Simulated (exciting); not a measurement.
# RbAlF4: the Al K edge from the Bethe–Salpeter equation, part 2 of 2

Wanted: the near-edge spectrum and the bound core excitons at the Al K edge of RbAlF4.

exciting sodium; X-ray absorption, core-level Bethe-Salpeter equation, exchange and statically screened direct term, Tamm-Dancoff, all-electron LAPW+lo LDA.

So far. Step 6 (Exchange alone): Maxima (height): 9.7 eV (0.68), 10.4 eV (0.71), 13.1 eV (0.37) and 18.9 eV (0.34). The spectrum is that of the independent-particle run within 1 %. Step 7 (Direct term alone): Maxima (height): 2.3 eV (1.00), 4.4 eV (0.81) and 8.4 eV (0.16). The spectrum is that of the singlet run within 1 %.

## 9. Another input

In this try the input is made faulty on purpose, to show what that does.

Contents of input.xml:

```
<input>
  <title>RbAlF4</title>
  <structure speciespath="." autormt="false" epslat="1.0e-5">
    <crystal>
      <basevect>6.9137519983 0.0000000000 0.0000000000</basevect>
      <basevect>0.0000000000 6.9137519983 0.0000000000</basevect>
      <basevect>0.0000000000 0.0000000000 11.9168019123</basevect>
    </crystal>
    <species speciesfile="Rb.xml" rmt="2.042">
      <atom coord="0.5000000000 0.5000000000 0.5000000000"/>
    </species>
    <species speciesfile="Al.xml" rmt="1.856">
      <atom coord="0.0000000000 0.0000000000 0.0000000000"/>
    </species>
    <species speciesfile="F.xml" rmt="1.346">
      <atom coord="0.0000000000 0.0000000000 0.7230000000"/>
      <atom coord="0.0000000000 0.0000000000 0.2770000000"/>
      <atom coord="0.0000000000 0.5000000000 0.0000000000"/>
      <atom coord="0.5000000000 0.0000000000 0.0000000000"/>
    </species>
  </structure>
  <groundstate do="skip" xctype="LDA_PW" ngridk="4 4 3" rgkmax="7" gmaxvr="14" nempty="8" swidth="0.001" maxscl="100" epsengy="1e-5"/>
  <xs xstype="BSE" ngridk="4 4 2" ngridq="4 4 2" vkloff="0.097 0.273 0.493" rgkmax="7" nempty="39" gqmax="3" lmaxapwwf="5" lmaxemat="2" broad="0.01654" tevout="true">
    <energywindow intv="54.752 56.369" points="440"/>
    <screening screentype="full" nempty="8"/>
    <BSE xas="true" xasspecies="2" xasatom="1" xasedge="K" bsetype="singlet" nstlxas="1 35"/>
    <qpointset>
      <qpoint>0 0 0</qpoint>
    </qpointset>
    <plan>
      <doonly task="scrgeneigvec"/>
      <doonly task="scrwritepmat"/>
      <doonly task="screen"/>
      <doonly task="scrcoulint"/>
    </plan>
  </xs>
</input>
```

Contents of input.xml for the last start (plan only):

```
  <plan>
    <doonly task="bse"/>
  </plan>
```

The run is started by

```
$ OMP_NUM_THREADS=1 mpirun -n 2 exciting
$ OMP_NUM_THREADS=2 exciting
```

Numbers of over 12 decimals in the logs are rounded to 6 here.

What it wrote:

```text
| EXCITING SODIUM started for task scrgeneigvec ( 401)                         =
One-shot GS runs for BSE calculations
One-shot GS runs for k+qmt/2 grids
Info(xsgeneigvec): Generating eigenvectors for Q-point      1
Using screening GS parameters.
Info(xsgeneigvec): Generation of eigenvectors finished
| EXCITING SODIUM started for task scrwritepmat ( 420)                         =
Info(writepmatxs): Momentum matrix elements finished
Info(scrwritepmat): Momentum matrix elements for screening finished
| EXCITING SODIUM started for task screen ( 430)                               =
[...]
Info(setup_bse_block): Setting up RR part of hamiltonian
Info(setup_bse_block): Singlet spin state
Info(bse): Diagonalizing RR Hamiltonian (TDA)
Info(bse): Invoking Lapack routine ZHEEVR
      2240 eigen solutions found in the interval:
         i1=       1 i2=    2240
Info(bse): Writing excition energies and oscillator strengths to text file.
Info(makespectrum_dist): Making spectrum using formula for coupling with time reversed AR basis.
Info(makespectrum_dist): Using formalism for vanishing momentum transfer.
Info(writederived): Writing quantities derived from the macroscopic dielectric function.
Info(bselauncher): Spectrum finished for iqmt=  1
Info(bselauncher): All done for BSE type singlet
```

It took 25 min on 2 MPI ranks of Intel Xeon at 2.50GHz (Skylake/Cascade Lake), shared host.

The input has a fault: far too few empty states in the screening. The spectrum differs from the singlet run by 81 % r.m.s. Moving the earlier curve by -2.1 eV leaves 33 %. The highest maximum lies at -0.9 eV (1.33), against 2.3 eV (1.00). The first bright state moves from -0.68 to -1.04 eV. Too few states underscreen, so the attraction is too strong.

```csv
E (eV),first run,this run
-5.0,0.01,0.03
-4.0,0.02,0.04
-3.0,0.03,0.08
-2.0,0.05,0.25
-1.0,0.12,1.31
0.0,0.40,0.97
1.0,0.71,0.68
2.0,0.92,0.48
3.0,0.63,0.49
4.0,0.61,0.27
5.0,0.52,0.17
6.0,0.27,0.10
7.0,0.15,0.09
8.0,0.15,0.13
9.0,0.15,0.12
10.0,0.13,0.11
11.0,0.13,0.11
12.0,0.14,0.11
13.0,0.14,0.11
14.0,0.11,0.09
15.0,0.12,0.11
16.0,0.13,0.10
17.0,0.12,0.08
18.0,0.08,0.06
19.0,0.06,0.04
20.0,0.05,0.04
```

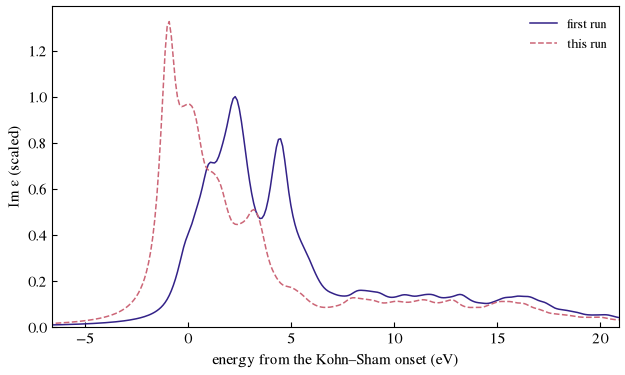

This run beside the first singlet run.

## 10. Ground state with other settings

In this try the input is made faulty on purpose, to show what that does.

Contents of input.xml:

```
<input>
  <title>RbAlF4</title>
  <structure speciespath="." autormt="false" epslat="1.0e-5">
    <crystal>
      <basevect>6.9137519983 0.0000000000 0.0000000000</basevect>
      <basevect>0.0000000000 6.9137519983 0.0000000000</basevect>
      <basevect>0.0000000000 0.0000000000 11.9168019123</basevect>
    </crystal>
    <species speciesfile="Rb.xml" rmt="2.042">
      <atom coord="0.5000000000 0.5000000000 0.5000000000"/>
    </species>
    <species speciesfile="Al.xml" rmt="1.856">
      <atom coord="0.0000000000 0.0000000000 0.0000000000"/>
    </species>
    <species speciesfile="F.xml" rmt="1.346">
      <atom coord="0.0000000000 0.0000000000 0.7230000000"/>
      <atom coord="0.0000000000 0.0000000000 0.2770000000"/>
      <atom coord="0.0000000000 0.5000000000 0.0000000000"/>
      <atom coord="0.5000000000 0.0000000000 0.0000000000"/>
    </species>
  </structure>
  <groundstate do="fromscratch" xctype="LDA_PW" ngridk="4 4 3" rgkmax="3.5" gmaxvr="14" nempty="8" swidth="0.001" maxscl="100" epsengy="1e-5"/>
</input>
```

Contents of SPECIES.xml, added lines:

```
<lo l="L">  <!-- L = 0, 1, 2 -->
  <wf matchingOrder="0" trialEnergy="0.1500" searchE="false"/>
  <wf matchingOrder="1" trialEnergy="0.1500" searchE="false"/>
  <wf matchingOrder="0" trialEnergy="0.9000" searchE="false"/>
</lo>
```

The run is started by

```
$ OMP_NUM_THREADS=1 mpirun -n 2 exciting
```

What it wrote:

```text
EXCITING SODIUM started
********************************************************************************
* Ground-state run starting from atomic densities                              *
********************************************************************************
+ Starting initialization                                                      +
[... lattice and species ...]
 Spin treatment                             :    spin-unpolarised
 Number of Bravais lattice symmetries       :      16
[...]
+ Self-consistent loop stopped                                                 +
 STATE.OUT is written
********************************************************************************
* Groundstate module stopped                                                   *
********************************************************************************
 Total time spent (seconds)                 :        83.41
- CAUTION! Warnings have been written in file WARNING.OUT !                    -
| EXCITING SODIUM stopped                                                      =
[key lines of the parts left out:]
Total energy                               :     -3615.72533805
Fermi energy                               :         0.12652504
```

The job ended after 86 s (2 MPI ranks).

Against the second ground state the total energy moves by 9013 meV an atom and the gap by -0.83 eV.

## 11. A changed run

input.xml, as its differences from that of step 10:

```diff
@@ -21,3 +21,20 @@
   </structure>
-  <groundstate do="fromscratch" xctype="LDA_PW" ngridk="4 4 3" rgkmax="3.5" gmaxvr="14" nempty="8" swidth="0.001" maxscl="100" epsengy="1e-5"/>
+  <groundstate do="skip" xctype="LDA_PW" ngridk="4 4 3" rgkmax="3.5" gmaxvr="14" nempty="8" swidth="0.001" maxscl="100" epsengy="1e-5"/>
+  <xs xstype="BSE" ngridk="4 4 2" ngridq="4 4 2" vkloff="0.097 0.273 0.493" rgkmax="3.5" nempty="39" gqmax="3" lmaxapwwf="5" lmaxemat="2" broad="0.01654" tevout="true">
+    <energywindow intv="54.737 56.354" points="440"/>
+    <screening screentype="full" nempty="62"/>
+    <BSE xas="true" xasspecies="2" xasatom="1" xasedge="K" bsetype="singlet" nstlxas="1 35"/>
+    <qpointset>
+      <qpoint>0 0 0</qpoint>
+    </qpointset>
+    <plan>
+      <doonly task="xsgeneigvec"/>
+      <doonly task="writepmatxs"/>
+      <doonly task="scrgeneigvec"/>
+      <doonly task="scrwritepmat"/>
+      <doonly task="screen"/>
+      <doonly task="scrcoulint"/>
+      <doonly task="exccoulint"/>
+    </plan>
+  </xs>
 </input>
```

Contents of input.xml for the last start (plan only):

```
  <plan>
    <doonly task="bse"/>
  </plan>
```

The run is started by

```
$ OMP_NUM_THREADS=1 mpirun -n 2 exciting
$ OMP_NUM_THREADS=2 exciting
```

What it wrote:

```text
| EXCITING SODIUM started for task xsgeneigvec ( 301)                          =
One-shot GS runs for BSE calculations
One-shot GS runs for k+qmt/2 grids
Info(xsgeneigvec): Generating eigenvectors for Q-point      1
Info(xsgeneigvec): Generation of eigenvectors finished
| EXCITING SODIUM started for task writepmatxs ( 320)                          =
Info(writepmatxs): Momentum matrix elements finished
| EXCITING SODIUM started for task scrgeneigvec ( 401)                         =
One-shot GS runs for BSE calculations
One-shot GS runs for k+qmt/2 grids
[...]
Info(setup_bse_block): Setting up RR part of hamiltonian
Info(setup_bse_block): Singlet spin state
Info(bse): Diagonalizing RR Hamiltonian (TDA)
Info(bse): Invoking Lapack routine ZHEEVR
      2240 eigen solutions found in the interval:
         i1=       1 i2=    2240
Info(bse): Writing excition energies and oscillator strengths to text file.
Info(makespectrum_dist): Making spectrum using formula for coupling with time reversed AR basis.
Info(makespectrum_dist): Using formalism for vanishing momentum transfer.
Info(writederived): Writing quantities derived from the macroscopic dielectric function.
Info(bselauncher): Spectrum finished for iqmt=  1
Info(bselauncher): All done for BSE type singlet
```

It took 35 min on 2 MPI ranks.

The input has a fault: the basis cutoff rgkmax is far too low. Against the singlet run the r.m.s. difference is 19 %. The highest maximum lies at 2.1 eV (0.86), against 2.3 eV (1.00). The first bright state moves from -0.68 to -1.01 eV. The lowest bare transition of this run lies at 0.19 eV, against 0.54. A small basis shifts bands and core levels against each other.

```
E (eV)  first run  this run
  -4.0       0.02      0.02
  -3.0       0.03      0.04
  -2.0       0.05      0.07
  -1.0       0.12      0.22
   0.0       0.40      0.56
   1.0       0.71      0.82
   2.0       0.92      0.85
   3.0       0.63      0.47
   4.0       0.61      0.55
   5.0       0.52      0.50
   6.0       0.27      0.24
   7.0       0.15      0.15
   8.0       0.15      0.14
   9.0       0.15      0.16
  10.0       0.13      0.14
  11.0       0.13      0.13
  12.0       0.14      0.13
  13.0       0.14      0.13
  14.0       0.11      0.11
  15.0       0.12      0.12
  16.0       0.13      0.14
  17.0       0.12      0.11
  18.0       0.08      0.08
  19.0       0.06      0.06
  20.0       0.05      0.05
```

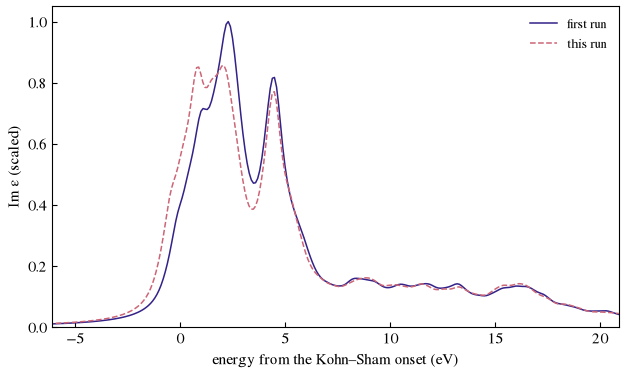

This run beside the first singlet run.

## 12. The levels of theory side by side

| level | curve passes 0.15 (eV) | highest maximum (eV) | its height |
| --- | --- | --- | --- |
| IP | 5.8 | 10.4 | 0.71 |
| RPA | 5.8 | 10.4 | 0.71 |
| direct only | -0.8 | 2.3 | 1.00 |
| singlet | -0.8 | 2.3 | 1.00 |

```csv
E (eV),IP,RPA,direct only,singlet
-3.0,0.00,0.00,0.03,0.03
-2.0,0.01,0.01,0.05,0.05
-1.0,0.01,0.01,0.12,0.12
0.0,0.01,0.01,0.41,0.40
1.0,0.01,0.01,0.71,0.71
2.0,0.02,0.02,0.93,0.92
3.0,0.04,0.04,0.62,0.63
4.0,0.06,0.06,0.61,0.61
5.0,0.09,0.09,0.52,0.52
6.0,0.17,0.17,0.27,0.27
7.0,0.23,0.23,0.15,0.15
8.0,0.33,0.33,0.15,0.15
9.0,0.54,0.54,0.15,0.15
10.0,0.68,0.67,0.13,0.13
11.0,0.61,0.61,0.13,0.13
12.0,0.37,0.37,0.14,0.14
13.0,0.37,0.37,0.14,0.14
14.0,0.31,0.31,0.11,0.11
15.0,0.26,0.26,0.12,0.12
16.0,0.24,0.24,0.13,0.13
17.0,0.24,0.24,0.11,0.12
18.0,0.27,0.27,0.08,0.08
19.0,0.33,0.33,0.06,0.06
20.0,0.26,0.26,0.05,0.05
```

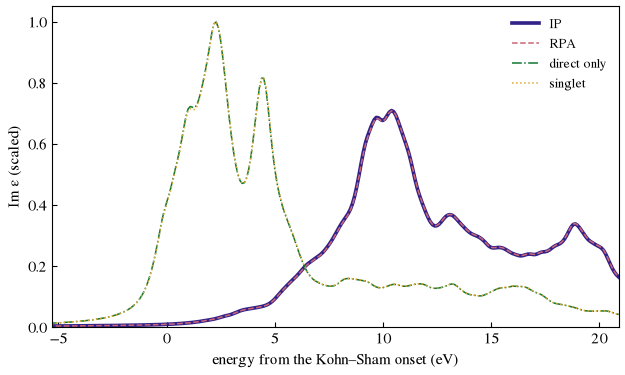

The spectrum at each level.

## 13. Summary of results

| Item | Value |
| --- | --- |
| absorber and edge | Al K, atom 2 |
| surroundings | 2 F at 1.75 Å and 4 F at 1.83 Å (distorted octahedral, site symmetry 4/mmm) |
| first bright state | -0.68 eV from the Kohn–Sham onset, on this mesh |
| highest maximum | 2.3 eV |
| cost of the BSE run | 59 min on 2 MPI ranks of Intel Xeon at 2.50GHz (Skylake/Cascade Lake), shared host; the last task ran on as many threads |

What this shows: Is a core exciton bound? Yes on this mesh: the first bright state (over 5 % of the brightest) lies at -0.68 eV from the Kohn–Sham onset and at -1.23 eV from the lowest bare transition of its own mesh; weaker or dark states reach down to -2.68 eV. Changing the half width (eV) from 0.45 to 1.35 alters the spectrum by 27 % r.m.s. Exchange alone changes the independent-particle spectrum by 0.5 % r.m.s. Leaving exchange out of the full kernel changes the spectrum by 0.8 % r.m.s. With 32 k points the binding energies are rough, and fine structure above the first lines is partly noise of the mesh. Exchange and the short-range direct term aren't converged in the kernel cutoff. The zero comes from the unshifted 4×4×3 ground-state mesh; it is exact only where the band minimum lies on that mesh. The Kohn–Sham onset, 1502 eV, is no photon energy (tabulated edge of the element: 1559 eV): the scale needs a rigid shift. Bands and screening come from semilocal DFT, whose small gap overscreens. Vibrations and energy-dependent lifetimes are left out. The structure is a published determination, not relaxed.

[Banner, clock and machine lines of the logs are left out without a mark of their own.]

[Logs are printed without paths, hosts, clocks, repeated set-up lines and the standing remarks that a program may print on its own settings, such as how far it seeks lower states.]

[Hosts, paths, dates, database ids (printed as entryN), source tags and the programs' standing remarks are cut or masked in the printed files.]
